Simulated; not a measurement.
Single-point calculation of HfO₂

- system: HfO₂ (P2₁/c, 12 atoms in the cell)
- method: DFT PBEsol, scalar-relativistic, plane waves, PAW, no spin polarisation

The structure derives from a Materials Project entry. Figures and captions count atoms from 1; the log counts them from 0 in places.

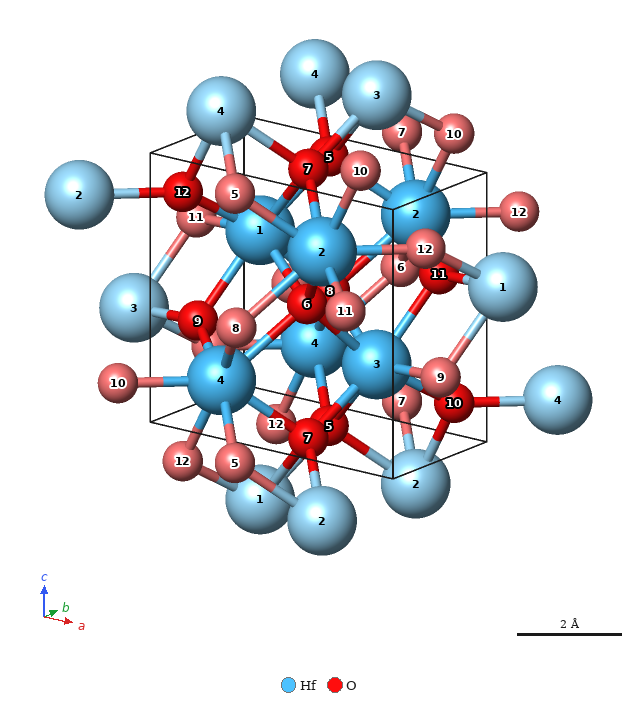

Fig. 1: The structure (ball-and-stick view of the cell of the calculation, seen slightly off an axis; neighbours outside the cell are drawn fainter; atoms are numbered from 1 in the order of the input). An atom can appear more than once, as a periodic image. Near neighbours in the periodic cell (some may lie outside the picture): Hf has 7 O at 2.03 to 2.24 Å; O has 4 Hf at 2.13 to 2.24 Å; O has 3 Hf at 2.03 to 2.13 Å.

## Input file
```yaml
crystal:
  lattice:
    - [5.0941750112, 0.0, 0.0]
    - [0.0, 5.1506447, 0.0]
    - [-0.8761689838, 0.0, 5.2029534954]
  atoms:
    - { symbol: Hf, position: [0.27613578, 0.45806468, 0.70790733] }
    - { symbol: Hf, position: [0.72386422, 0.95806468, 0.79209267] }
    - { symbol: Hf, position: [0.72386422, 0.54193532, 0.29209267] }
    - { symbol: Hf, position: [0.27613578, 0.04193532, 0.20790733] }
    - { symbol: O, position: [0.44799782, 0.74252595, 0.97857799] }
    - { symbol: O, position: [0.55200218, 0.24252595, 0.52142201] }
    - { symbol: O, position: [0.55200218, 0.25747405, 0.02142201] }
    - { symbol: O, position: [0.44799782, 0.75747405, 0.47857799] }
    - { symbol: O, position: [0.06836078, 0.33075888, 0.34625278] }
    - { symbol: O, position: [0.93163922, 0.83075888, 0.15374722] }
    - { symbol: O, position: [0.93163922, 0.66924112, 0.65374722] }
    - { symbol: O, position: [0.06836078, 0.16924112, 0.84625278] }
basis:
  ecutwfc: 420
kpoints:
  mp_grid: { grid: [4, 4, 4] }
hamiltonian:
  xc: pbesol
scf:
  occupations: { method: gaussian, width: 0.1 }
output:
  forces: true
  stress: true
  eigenvalues: true
```

Hardware: 8 threads of Arm Neoverse N1, 24 GiB of memory available, shared host.

Run as:
```bash
dft run input.yaml --threads 8 --pin off --max-ram 16384MiB --backend cpu --events-out ev --progress --plain --runs-dir out
```

## What the program printed
```
Engine: dft, aarch64-unknown-linux-gnu
Pseudopotentials: kind: paw
Pseudopotential: Hf, paw, valence charge 26, recommended cutoff 420 eV (normal), Hf.paw
Pseudopotential: O, paw, valence charge 6, recommended cutoff 420 eV (normal), O.paw
Functional definition: PBEsol
  exchange = pbesol_x
  correlation = pbesol_c
Crystal: 12 atoms, lattice volume = 136.517 Å³
Basis set: ecut = 420 eV, 2677 PW (Γ), exchange–correlation on 72×72×72 points (8 copies of the dense FFT grid, shifted against one another)
Bands: 92, of which v1, the nominal top of the filled ones, is band 76 counted from 1 (75 counted from 0)
Symmetry: 4 space group operations
Space group: P21/c (ITA 14), of the structure as read, at distance tolerance 5.1e-5 Å
k-points: 30 of 64
Non-local potential: Hf, projectors of the file, l = 0: 3, l = 1: 2, l = 2: 2, l = 3: 3
Non-local potential: O, projectors of the file, l = 0: 2, l = 1: 2, l = 2: 1
PAW form: soft (Blöchl's): semilocal exchange-correlation on the pseudo side does not see the compensation charge
PAW frozen core: Hf, regenerated for the run's functional, and the local potential with it (the file was generated under x = pbe(κ = 0.804, μ = 0.2195149727645171), c = pbe(β = 0.06672455060314922))
PAW frozen core: O, regenerated for the run's functional, and the local potential with it (the file was generated under x = pbe(κ = 0.804, μ = 0.2195149727645171), c = pbe(β = 0.06672455060314922))
PAW one-centre angular grid: Hf, 590 points (default); XC on 64 Gauss nodes
PAW one-centre angular grid: O, 110 points (default); XC on 64 Gauss nodes
Initial density: superposition of atomic densities (neutral atoms: chi_scale 0, normalization atom), corrected by the library's trained network
Initial wavefunctions: pseudopotential atomic-orbital guess
Functional: x = pbesol(κ = 0.804, μ = 0.12345679012345678), c = pbesol(β = 0.046)
SCF iter   1: F=—  HF=-66901.241238 eV  |F-HF|=—  |Δ(HF+E_count)|=         —  Δρ=1.88e-2  dr2=3.90e-1  ethr=1.77e-3  ⟨swp⟩=5.1  Hψ=8750  notcnv=0  defer=20
preconditioner: auto → Resta (q_TF=auto, 2.778 Å⁻¹)  ε∞=5.4  [insulator: Δε(μ)=3.812 eV  Ē_g=18.124 eV  σ=0.100 eV  W_gap=1.00  n_scr=48 (ndim 8)  ℏωp=38.1 eV  f_vac=0.075  D(μ)=0.00/eV (n_scr^D=0)  ε∞_Penn≈5.4]
SCF iter   2: F=—  HF=-66901.142686 eV  |F-HF|=—  |Δ(HF+E_count)|=   9.86e-2  Δρ=2.98e-3  dr2=4.43e-3  ethr=2.56e-4  ⟨swp⟩=2.0  Hψ=4967  notcnv=0  defer=311
SCF iter   3: F=—  HF=-66901.142920 eV  |F-HF|=—  |Δ(HF+E_count)|=   2.34e-4  Δρ=1.52e-3  dr2=1.56e-3  ethr=2.91e-6  ⟨swp⟩=2.0  Hψ=4107  notcnv=0  defer=191
automatic band count: iteration 3 solves 88 bands in place of 92: the levels show a gap, and the empty bands left out lie too high to hold charge; the band table lists the bands solved (type scf.n_extra_bands for more)
SCF iter   4: F=—  HF=-66901.143432 eV  |F-HF|=—  |Δ(HF+E_count)|=   5.12e-4  Δρ=6.34e-4  dr2=3.69e-4  ethr=1.03e-6  ⟨swp⟩=2.0  Hψ=4169  notcnv=0  defer=191
SCF iter   5: F=—  HF=-66901.143290 eV  |F-HF|=—  |Δ(HF+E_count)|=   1.42e-4  Δρ=1.47e-4  dr2=2.67e-5  ethr=2.43e-7  ⟨swp⟩=2.1  Hψ=4416  notcnv=0  defer=191
SCF iter   6: F=—  HF=-66901.143270 eV  |F-HF|=—  |Δ(HF+E_count)|=   1.99e-5  Δρ=2.78e-5  dr2=1.24e-6  ethr=1.76e-8  ⟨swp⟩=2.0  Hψ=4728  notcnv=0  defer=191
SCF iter   7: F=—  HF=-66901.143271 eV  |F-HF|=—  |Δ(HF+E_count)|=   7.47e-7  Δρ=8.73e-6  dr2=1.11e-7  ethr=6.58e-11  ⟨swp⟩=10.1  Hψ=13384  notcnv=0
SCF iter   8: F=-66901.143271 eV  HF=-66901.143271 eV  |F-HF|=3.36e-8  |Δ(HF+E_count)|=   5.07e-8  Δρ=7.02e-6  dr2=5.79e-8  ethr=6.58e-11  ⟨swp⟩=4.0  Hψ=8657  notcnv=0
SCF 1 converged in 8 iterations: F = -66901.143271 eV  dr2 = 5.79e-8
  greatest PAW one-centre occupation: 0.999 electrons in one spin orbital (limit 2), on the Hf atom at site 2 (counted from 0), in its partial waves of l = 3
SCF converged after 8 iterations
Free energy (F): -66901.143271 eV
Harris-Foulkes:  -66901.143271 eV  (|F-HF|=3.36e-8)
Internal energy: -66901.143271 eV  (E = F + TS)
E sigma→0 (E₀):  -66901.143271 eV
Fermi energy:    16.258539 eV
--- Per-component energies (eV) ---
  E_band       = 35.933075
  E_kinetic    = 3090.044536
  E_local      = -24463.657912  (includes V_loc(G=0)·N_el)
  E_nonlocal   = -4561.430221
  E_hartree    = 11193.608999
  E_xc         = -1774.857373
  E_vxc        = -1813.758648  (∫ρ·V_xc dr)
  E_paw        = -28448.157797  (= ΣΔE_a)
  E_vpaw       = 5397.489868  (= ΣTr[D̂ρ^β])
  E_aug_tail   = 0.019830  (compensation charges beyond the density's cutoff)
  E_ewald      = -21942.000003
  E_core_change = 5.286670  (= ΣΔE_core)
  E_smearing   = -0.000000  (= −TS)
  E_closure    = 0.000000  (closes the sum)
  Σ components = -66901.143271   (vs F -66901.143271, Δ=0.00e0)
--- Forces (eV/Å), atoms counted from 1 ---
  atom   1  Hf     0.15095444    -0.02788442     0.06976469
  atom   2  Hf    -0.15095444    -0.02788442    -0.06976469
  atom   3  Hf    -0.15095444     0.02788442    -0.06976469
  atom   4  Hf     0.15095444     0.02788442     0.06976469
  atom   5  O     -0.02288704     0.01062184     0.01879053
  atom   6  O      0.02288704     0.01062184    -0.01879053
  atom   7  O      0.02288704    -0.01062184    -0.01879053
  atom   8  O     -0.02288704    -0.01062184     0.01879053
  atom   9  O     -0.00981227     0.01863442    -0.02722854
  atom  10  O      0.00981227     0.01863442     0.02722854
  atom  11  O      0.00981227    -0.01863442     0.02722854
  atom  12  O     -0.00981227    -0.01863442    -0.02722854
  max |Σ_I F_I| component: 2.60e-17 eV/Å
--- Stress (GPa, compression-positive) ---
        1.689974       0.000000      -0.059116
        0.000000       1.894042       0.000000
       -0.059116       0.000000       1.442540
  P = ⅓ Tr σ = 1.6755 GPa (16.755 kbar)
--- Band table (eV; the first three rows and the last of 30) ---
  k-point 0: bands = ["-45.9541", "-45.9321", "-45.9287", "-45.9280", "-15.1234", "-15.0856", "-15.0639", "-14.8464", "-14.7823", "-14.7441", "-14.7083", "-14.6742", "-14.6437", "-14.6287", "-14.5812", "-14.5212", "-3.8688", "-2.4820", "-2.3190", "-2.3037", "-1.7949", "-1.7718", "-1.6316", "-1.5266", "4.1586", "4.1688", "4.1721", "4.1724", "4.1797", "4.1830", "4.1898", "4.1922", "4.1947", "4.1957", "4.1990", "4.2020", "4.2023", "4.2026", "4.2057", "4.2083", "4.2154", "4.2157", "4.2205", "4.2215", "4.2252", "4.2320", "4.2330", "4.2439", "4.2520", "4.2678", "4.2796", "4.3130", "8.6186", "8.6978", "9.2800", "9.4830", "9.5891", "9.9227", "10.8005", "11.0986", "11.2518", "11.4220", "11.4724", "11.5989", "12.1694", "12.3032", "12.3105", "12.3632", "12.5727", "13.0814", "13.1228", "13.2110", "13.7257", "13.7329", "14.0630", "14.2492", "18.7591", "19.3227", "19.4294", "19.7831", "19.9825", "20.1327", "20.3642", "20.5916", "20.8314", "20.9961", "21.5419", "21.7203"]
  k-point 1: bands = ["-45.9507", "-45.9348", "-45.9287", "-45.9286", "-15.0808", "-15.0331", "-15.0198", "-14.8898", "-14.8351", "-14.7143", "-14.7098", "-14.6969", "-14.6474", "-14.6204", "-14.5913", "-14.5829", "-3.6180", "-2.4262", "-2.4164", "-2.2895", "-1.9105", "-1.7820", "-1.7293", "-1.5723", "4.1567", "4.1635", "4.1714", "4.1756", "4.1760", "4.1834", "4.1908", "4.1920", "4.1954", "4.1970", "4.1981", "4.2011", "4.2016", "4.2051", "4.2051", "4.2122", "4.2132", "4.2160", "4.2173", "4.2221", "4.2277", "4.2280", "4.2421", "4.2431", "4.2533", "4.2657", "4.2742", "4.2988", "8.8118", "9.0247", "9.5695", "9.6403", "9.8906", "10.1050", "10.5320", "10.8501", "10.8550", "11.3719", "11.5934", "11.6603", "11.9046", "12.1674", "12.2004", "12.4527", "12.6902", "12.7973", "12.9436", "13.3356", "13.4250", "13.6663", "13.8694", "14.0212", "18.8419", "19.1668", "19.3414", "19.8151", "20.1843", "20.2627", "20.7832", "20.8702", "21.0014", "21.1682", "21.3233", "21.7511"]
  k-point 2: bands = ["-45.9426", "-45.9426", "-45.9288", "-45.9288", "-14.9767", "-14.9767", "-14.9605", "-14.9605", "-14.8410", "-14.8410", "-14.6752", "-14.6752", "-14.6572", "-14.6572", "-14.6094", "-14.6094", "-3.0036", "-3.0036", "-2.2961", "-2.2961", "-1.8752", "-1.8752", "-1.7197", "-1.7197", "4.1561", "4.1561", "4.1750", "4.1750", "4.1808", "4.1808", "4.1906", "4.1906", "4.1923", "4.1923", "4.1993", "4.1993", "4.2059", "4.2059", "4.2084", "4.2084", "4.2130", "4.2130", "4.2176", "4.2176", "4.2326", "4.2326", "4.2530", "4.2530", "4.2601", "4.2601", "4.2688", "4.2688", "9.3409", "9.3409", "9.8533", "9.8533", "10.0436", "10.0436", "10.5951", "10.5951", "10.9843", "10.9843", "11.3609", "11.3609", "11.8363", "11.8363", "12.3037", "12.3037", "12.6702", "12.6702", "13.1958", "13.1958", "13.4086", "13.4086", "13.7437", "13.7437", "18.9995", "18.9995", "19.4797", "19.4797", "20.3981", "20.3981", "21.0061", "21.0061", "21.1649", "21.1649", "21.9639", "21.9639"]
  k-point 29: bands = ["-45.9389", "-45.9389", "-45.9324", "-45.9324", "-15.0998", "-15.0998", "-15.0618", "-15.0618", "-14.7027", "-14.7027", "-14.6418", "-14.6418", "-14.6343", "-14.6343", "-14.5711", "-14.5711", "-2.9498", "-2.9498", "-2.6194", "-2.6194", "-1.6848", "-1.6848", "-1.6283", "-1.6283", "4.1677", "4.1677", "4.1743", "4.1743", "4.1827", "4.1827", "4.1843", "4.1843", "4.2011", "4.2011", "4.2018", "4.2018", "4.2045", "4.2045", "4.2109", "4.2109", "4.2136", "4.2136", "4.2145", "4.2145", "4.2249", "4.2249", "4.2386", "4.2386", "4.2560", "4.2560", "4.2709", "4.2709", "9.6284", "9.6284", "9.8680", "9.8680", "10.2183", "10.2183", "10.5721", "10.5721", "11.3328", "11.3328", "11.4456", "11.4456", "11.8529", "11.8529", "11.9290", "11.9290", "12.6350", "12.6350", "12.9920", "12.9920", "13.1934", "13.1934", "13.5095", "13.5095", "18.7524", "18.7524", "19.4815", "19.4815", "19.9639", "19.9639", "20.3715", "20.3715", "21.2872", "21.2872", "21.4027", "21.4027"]
```

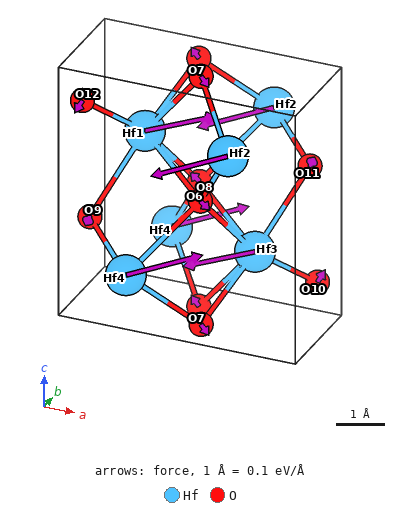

Fig. 2: Forces on the atoms as pink arrows (ball-and-stick view of the cell of the calculation, seen slightly off an axis; atoms are numbered from 1 in the order of the input). The largest act on all 4 Hf atoms (0.17 eV/Å). The geometry is not a stationary point of this energy.

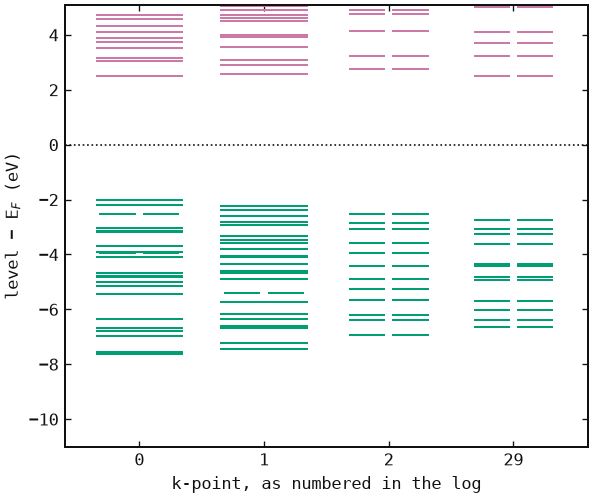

Fig. 3: Kohn–Sham levels near the Fermi level (dotted) at the few k-points that the log prints; levels within 0.02 eV of each other stand side by side. Among these points the highest filled and lowest empty levels are 4.50 eV apart; the gap on the full mesh, 4.02 eV, has an edge at a point that isn't printed.

## Key numbers

| quantity | value |
| --- | --- |
| outcome | converged |
| space group (tolerance 0.01 Å) | P2₁/c (14) |
| electrons treated | 152 |
| free energy | −66901.1433 eV |
| Fermi energy | 16.259 eV |
| gap on the k-point mesh | 4.02 eV |
| pressure | 1.68 GPa |
| largest force (length of the vector) | 0.169 eV/Å |
| wall time | 6.3 s (CPU time 47 s) |
| peak memory | 0.94 GiB |

Spin–orbit coupling is left out, which matters for Hf.
